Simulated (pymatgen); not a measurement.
# Site occupancy in a powder pattern: In for Sc in ScBr₃

ScBr₃ (space group P6₃/mmc, No. 194), with a = 9.919 Å and c = 3.524 Å (computed by DFT). Kinematic patterns for Cu Kα radiation (1.5418 Å), with 5 %, 10 % and 50 % of the Sc atoms replaced at random by In. Each pattern is scaled to its strongest line.

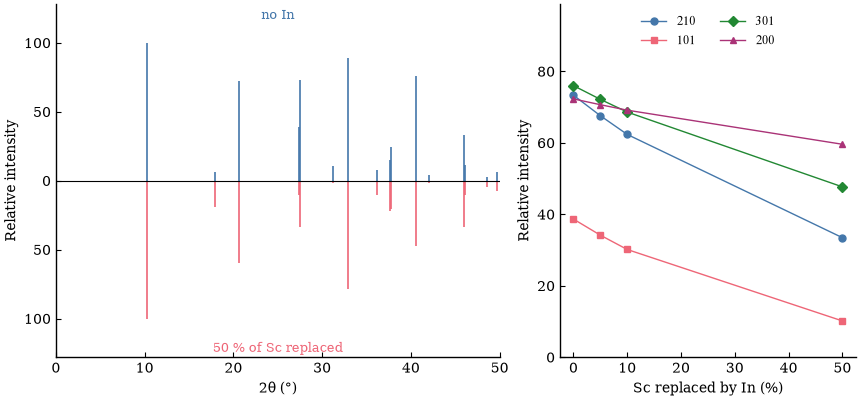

(210) at 27.47° changes most, from 73 % of the strongest line to 33 %. In has 49 electrons, Sc 21, so the site scatters X-rays more strongly, and lines in which it adds to or cancels the other atoms grow or fade. The cell was kept fixed, so the lines stay where they are; in a real solid solution the lattice constants would change too and shift them. The run says nothing on whether this crystal structure is the stable one.

What the underlying runs cost (pymatgen, X-ray powder pattern, ScBr3): 4 runs, 1.4 s each, on 1 thread of Arm Neoverse V1, shared host.
